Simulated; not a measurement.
## Single-point calculation, with input and output: ZrCu₅

System: ZrCu₅ (6 atoms in the cell).
Method: DFT PBEsol, scalar-relativistic, plane waves, PAW, no spin polarisation.

The structure derives from an entry of the Crystallography Open Database. Figures and captions count atoms from 1; the log counts them from 0 in places.

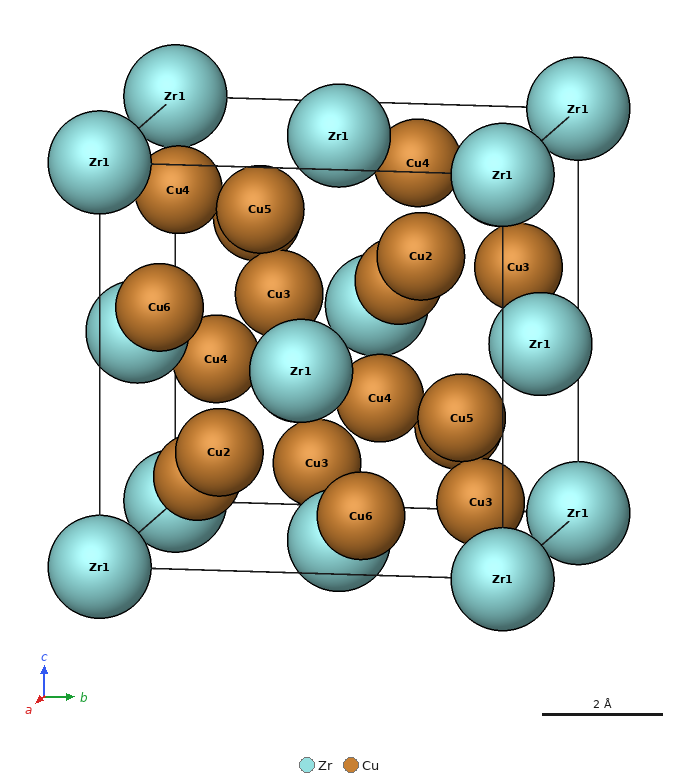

The input geometry (spheres-only view of the cell 4 times as large as that of the calculation, set on its symmetry axes, seen slightly off an axis; atoms are numbered from 1 in the order of the input). An atom can appear more than once, as a periodic image.

The input:
```yaml
crystal:
  lattice:
    - [0.0, 3.435, 3.435]
    - [3.435, 0.0, 3.435]
    - [3.435, 3.435, 0.0]
  atoms:
    - { symbol: Zr, position: [0.0, 0.0, 0.0] }
    - { symbol: Cu, position: [0.25, 0.25, 0.25] }
    - { symbol: Cu, position: [0.625, 0.625, 0.625] }
    - { symbol: Cu, position: [0.125, 0.625, 0.625] }
    - { symbol: Cu, position: [0.625, 0.625, 0.125] }
    - { symbol: Cu, position: [0.625, 0.125, 0.625] }
basis:
  ecutwfc: 420
  fft_grid_basis: typed
kpoints:
  mp_grid: { grid: [8, 8, 8] }
hamiltonian:
  xc: pbesol
  pseudopotentials: { kind: paw }
scf:
  occupations: { method: gaussian, width: 0.05 }
output:
  forces: true
  stress: true
  eigenvalues: true
  bader: true
  write_density: true
  volumetric_format: npy
```

Machine: 2 threads of Arm Neoverse N1, 98 GiB of memory available, shared host.

Launch command:
```bash
dft run input.yaml --threads 2 --pin off --max-ram 4096MiB --backend cpu --events-out ev --progress --plain --runs-dir out
```

Log:
```
Engine: dft, aarch64-unknown-linux-gnu
Pseudopotentials: kind: paw
Pseudopotential: Zr, paw, valence charge 12, recommended cutoff 420 eV (normal), Zr.paw
Pseudopotential: Cu, paw, valence charge 19, recommended cutoff 420 eV (normal), Cu.paw
Functional definition: PBEsol
  exchange = pbesol_x
  correlation = pbesol_c
Crystal: 6 atoms, lattice volume = 81.061 Å³
Basis set: ecut = 420 eV, 1591 PW (Γ), exchange–correlation on 72×72×72 points (8 copies of the dense FFT grid, shifted against one another)
Bands: 65, of which v1, the nominal top of the filled ones, is band 54 counted from 1 (53 counted from 0)
Symmetry: 24 space group operations
Space group: F-43m (ITA 216), of the structure as read, at distance tolerance 4.3e-5 Å
k-points: 29 of 512 (time reversal used)
Non-local potential: Zr, projectors of the file, l = 0: 3, l = 1: 2, l = 2: 2, l = 3: 2
Non-local potential: Cu, projectors of the file, l = 0: 3, l = 1: 2, l = 2: 3, l = 3: 1
PAW form: soft (Blöchl's): semilocal exchange-correlation on the pseudo side does not see the compensation charge
PAW frozen core: Zr, regenerated for the run's functional, and the local potential with it (the file was generated under x = pbe(κ = 0.804, μ = 0.2195149727645171), c = pbe(β = 0.06672455060314922))
PAW frozen core: Cu, regenerated for the run's functional, and the local potential with it (the file was generated under x = pbe(κ = 0.804, μ = 0.2195149727645171), c = pbe(β = 0.06672455060314922))
PAW one-centre angular grid: Zr, 590 points (default); XC on 64 Gauss nodes
PAW one-centre angular grid: Cu, 590 points (default); XC on 64 Gauss nodes
Initial density: superposition of atomic densities (neutral atoms: chi_scale 0, normalization atom), corrected by the library's trained network
Initial wavefunctions: pseudopotential atomic-orbital guess
Functional: x = pbesol(κ = 0.804, μ = 0.12345679012345678), c = pbesol(β = 0.046)
SCF iter   1: F=—  HF=-37073.327797 eV  |F-HF|=—  |Δ(HF+E_count)|=         —  Δρ=1.59e-2  dr2=1.04e-1  ethr=1.77e-3  ⟨swp⟩=5.6  Hψ=5709  notcnv=0  defer=36
preconditioner: auto → Resta (q_TF=auto, 2.858 Å⁻¹)  ε∞=11.8  [insulator: Δε(μ)=0.099 eV  Ē_g=10.123 eV  σ=0.050 eV  W_gap=0.57  n_scr=26 (ndim 8)  ℏωp=33.3 eV  f_vac=0.000  D(μ)=1.79/eV (n_scr^D=14)  ε∞_Penn≈11.8]
SCF iter   2: F=—  HF=-37073.305821 eV  |F-HF|=—  |Δ(HF+E_count)|=   2.20e-2  Δρ=1.63e-3  dr2=2.34e-3  ethr=9.74e-5  ⟨swp⟩=2.0  Hψ=3152  notcnv=0  defer=162
SCF iter   3: F=—  HF=-37073.304723 eV  |F-HF|=—  |Δ(HF+E_count)|=   1.10e-3  Δρ=1.62e-3  dr2=1.45e-3  ethr=2.19e-6  ⟨swp⟩=2.0  Hψ=2833  notcnv=0  defer=75
automatic band count: iteration 3 solves 62 bands in place of 65: the levels show a gap, and the empty bands left out lie too high to hold charge; the band table lists the bands solved (type scf.n_extra_bands for more)
SCF iter   4: F=—  HF=-37073.304244 eV  |F-HF|=—  |Δ(HF+E_count)|=   4.79e-4  Δρ=4.77e-4  dr2=1.55e-4  ethr=1.36e-6  ⟨swp⟩=2.1  Hψ=2504  notcnv=0  defer=75
SCF iter   5: F=—  HF=-37073.304216 eV  |F-HF|=—  |Δ(HF+E_count)|=   2.82e-5  Δρ=1.90e-4  dr2=2.15e-5  ethr=1.44e-7  ⟨swp⟩=2.0  Hψ=2556  notcnv=0  defer=75
SCF iter   6: F=—  HF=-37073.304245 eV  |F-HF|=—  |Δ(HF+E_count)|=   2.93e-5  Δρ=3.42e-5  dr2=1.21e-6  ethr=2.01e-8  ⟨swp⟩=2.0  Hψ=2773  notcnv=0  defer=75
SCF iter   7: F=—  HF=-37073.304245 eV  |F-HF|=—  |Δ(HF+E_count)|=   1.11e-7  Δρ=8.14e-6  dr2=5.41e-8  ethr=9.35e-11  ⟨swp⟩=6.8  Hψ=7947  notcnv=0
SCF iter   8: F=-37073.304245 eV  HF=-37073.304245 eV  |F-HF|=1.72e-9  |Δ(HF+E_count)|=   4.25e-9  Δρ=2.19e-6  dr2=3.75e-9  ethr=5.06e-11  ⟨swp⟩=3.3  Hψ=5075  notcnv=0
SCF 1 converged in 8 iterations: F = -37073.304245 eV  dr2 = 3.75e-9
  greatest PAW one-centre occupation: 1.000 electrons in one spin orbital (limit 2), on the Cu atom at site 1 (counted from 0), in its partial waves of l = 0
```

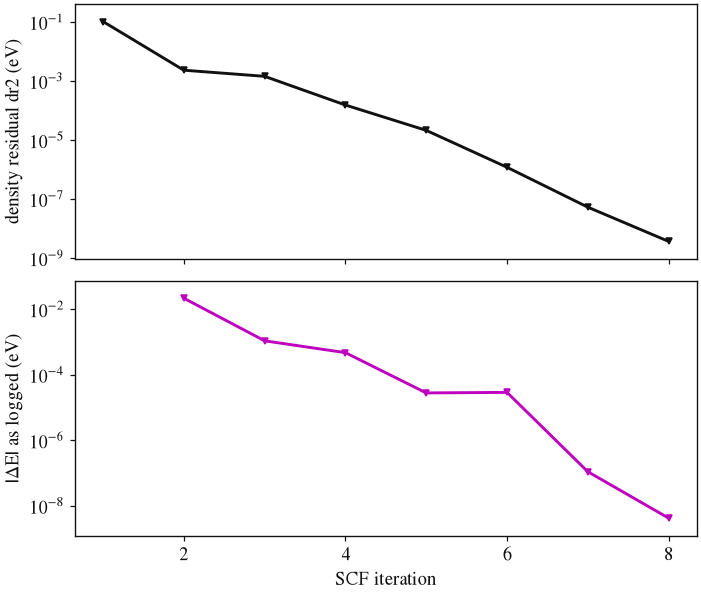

Convergence of the self-consistent field: density residual dr2 and size of the energy change against the SCF iteration. The residual falls at every step.

```
SCF converged after 8 iterations
Free energy (F): -37073.304245 eV
Harris-Foulkes:  -37073.304245 eV  (|F-HF|=1.72e-9)
Internal energy: -37073.301955 eV  (E = F + TS)
E sigma→0 (E₀):  -37073.303100 eV
Entropy (-TS):   -0.002290 eV (-0.382 meV/atom)
Fermi energy:    16.249104 eV
--- Per-component energies (eV) ---
  E_band       = -1941.002191
  E_kinetic    = 1831.734002
  E_local      = -22864.343700  (includes V_loc(G=0)·N_el)
  E_nonlocal   = 2023.320218
  E_hartree    = 10071.308960
  E_xc         = -607.471439
  E_vxc        = -769.742740  (∫ρ·V_xc dr)
  E_paw        = -11018.425606  (= ΣΔE_a)
  E_vpaw       = -2304.592495  (= ΣTr[D̂ρ^β])
  E_aug_tail   = 0.001332  (compensation charges beyond the density's cutoff)
  E_ewald      = -16510.622454
  E_core_change = 1.196731  (= ΣΔE_core)
  E_smearing   = -0.002290  (= −TS)
  E_closure    = 0.000000  (closes the sum)
  Σ components = -37073.304245   (vs F -37073.304245, Δ=0.00e0)
--- Forces (eV/Å), atoms counted from 1 ---
  atom   1  Zr    -0.00000000    -0.00000000     0.00000000
  atom   2  Cu     0.00000000     0.00000000    -0.00000000
  atom   3  Cu    -0.14760310    -0.14760310    -0.14760310
  atom   4  Cu    -0.14760310     0.14760310     0.14760310
  atom   5  Cu     0.14760310     0.14760310    -0.14760310
  atom   6  Cu     0.14760310    -0.14760310     0.14760310
  max |Σ_I F_I| component: 8.33e-17 eV/Å
--- Stress (GPa, compression-positive) ---
       -5.222319      -0.000000      -0.000000
       -0.000000      -5.222319       0.000000
       -0.000000       0.000000      -5.222319
  P = ⅓ Tr σ = -5.2223 GPa (-52.223 kbar)
--- Band table (eV; the first three rows and the last of 29) ---
  k-point 0: bands = ["-96.3603", "-96.3415", "-96.3415", "-96.3415", "-96.1309", "-53.9365", "-53.9097", "-53.9097", "-53.9097", "-53.8992", "-53.8992", "-53.8445", "-53.8445", "-53.8445", "-53.7786", "-53.7786", "-53.7786", "-53.6450", "-53.6450", "-53.6450", "-32.9996", "-11.0487", "-11.0487", "-11.0487", "7.3740", "10.9562", "11.4689", "11.4689", "11.4689", "12.1620", "12.1620", "12.1620", "12.2838", "12.2838", "13.0986", "13.0986", "13.3295", "13.3295", "13.3295", "13.7184", "13.7184", "13.7184", "13.7351", "13.7351", "13.8333", "13.8333", "13.8333", "14.6636", "14.6636", "14.6636", "15.2000", "15.2000", "15.2000", "15.9871", "16.4712", "16.4712", "19.8142", "19.8142", "19.8142", "20.0156", "23.4292", "23.4292"]
  k-point 1: bands = ["-96.3598", "-96.3420", "-96.3415", "-96.3415", "-96.1309", "-53.9326", "-53.9084", "-53.9082", "-53.9082", "-53.8982", "-53.8982", "-53.8464", "-53.8464", "-53.8445", "-53.7838", "-53.7793", "-53.7793", "-53.6451", "-53.6450", "-53.6450", "-32.9995", "-11.0509", "-11.0488", "-11.0488", "7.5414", "10.9942", "11.4802", "11.4916", "11.4916", "12.0818", "12.1890", "12.1890", "12.3109", "12.3109", "13.0906", "13.0906", "13.2900", "13.3025", "13.3025", "13.6195", "13.6195", "13.7143", "13.7203", "13.7336", "13.7336", "13.9356", "13.9356", "14.4677", "14.4677", "14.6636", "14.6954", "15.2747", "15.2747", "16.1740", "16.5945", "16.5945", "19.4335", "19.8400", "19.8400", "20.3761", "22.7895", "22.7895"]
  k-point 2: bands = ["-96.3583", "-96.3435", "-96.3415", "-96.3415", "-96.1309", "-53.9247", "-53.9056", "-53.9056", "-53.9020", "-53.8938", "-53.8938", "-53.8519", "-53.8519", "-53.8445", "-53.7982", "-53.7809", "-53.7809", "-53.6452", "-53.6450", "-53.6450", "-32.9992", "-11.0564", "-11.0493", "-11.0493", "8.0253", "10.9946", "11.5484", "11.5534", "11.5534", "11.8962", "12.2629", "12.2629", "12.3942", "12.3942", "13.0337", "13.0337", "13.0794", "13.1945", "13.1945", "13.4848", "13.5428", "13.5428", "13.7044", "13.7179", "13.7179", "13.9296", "14.0196", "14.0196", "14.1605", "14.1605", "14.6636", "15.4453", "15.4453", "16.2350", "16.8525", "16.8525", "18.9100", "19.6134", "19.6134", "20.7341", "22.3598", "22.3598"]
  k-point 28: bands = ["-96.3509", "-96.3509", "-96.3415", "-96.3415", "-96.1309", "-53.8975", "-53.8971", "-53.8959", "-53.8959", "-53.8735", "-53.8735", "-53.8653", "-53.8653", "-53.8457", "-53.8457", "-53.7895", "-53.7895", "-53.6452", "-53.6450", "-53.6450", "-32.9987", "-11.0587", "-11.0573", "-11.0535", "10.3677", "10.4683", "11.0688", "11.6873", "12.1332", "12.1952", "12.2188", "12.2690", "12.3970", "12.4012", "12.5812", "12.5819", "12.9099", "12.9398", "12.9636", "12.9917", "13.1571", "13.2006", "13.5153", "13.5593", "13.7396", "13.8756", "13.8809", "14.0068", "14.0221", "14.2080", "14.2209", "14.4570", "14.8078", "16.8025", "17.4520", "17.4708", "17.8466", "18.3073", "20.2909", "21.3187", "22.4421", "23.6001"]
--- Bader charges: 6 sites ---
  site symbol  charge [e]  shift [e]
     0     Zr      1.5197     0.0000
     1     Cu     -0.2013     0.0000
     2     Cu     -0.3296     0.0000
     3     Cu     -0.3296     0.0000
     4     Cu     -0.3296     0.0000
     5     Cu     -0.3296     0.0000
  estimated error of the sums over rays = 6.6e-4 e
```

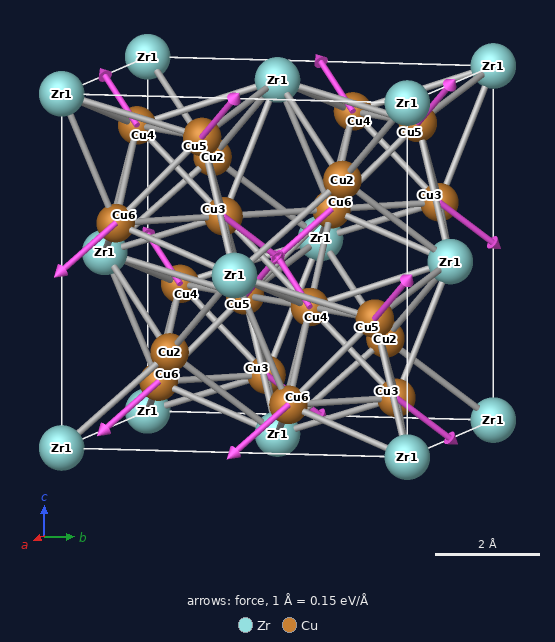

Forces on the atoms as pink arrows (ball-and-stick view of the cell 4 times as large as that of the calculation, set on its symmetry axes, seen slightly off an axis; atoms are numbered from 1 in the order of the input). The largest act on Cu3, Cu4, Cu5, Cu6 (0.26 eV/Å). The geometry is not a stationary point of this energy.

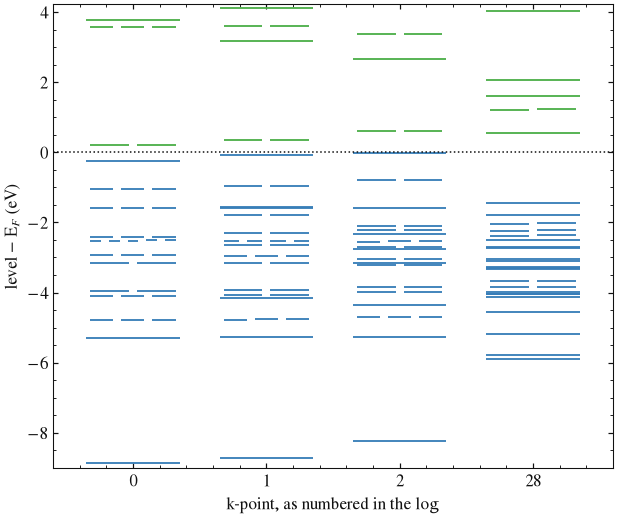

Kohn–Sham levels near the Fermi level (dotted) at the few k-points that the log prints; levels within 0.02 eV of each other stand side by side. The system is metallic on the full mesh.

Key numbers:

| quantity | value |
| --- | --- |
| outcome | converged |
| space group (tolerance 0.01 Å) | F-43m (216) |
| electrons treated | 107 |
| free energy | −37073.3042 eV |
| Fermi energy | 16.249 eV |
| gap on the k-point mesh | none (metallic) |
| pressure | −5.22 GPa |
| largest force (length of the vector) | 0.256 eV/Å |
| wall time | 37 s (CPU time 73 s) |
| peak memory | 0.41 GiB |

The cell is under a tension of 5.2 GPa at this level, so it is not at its equilibrium volume.
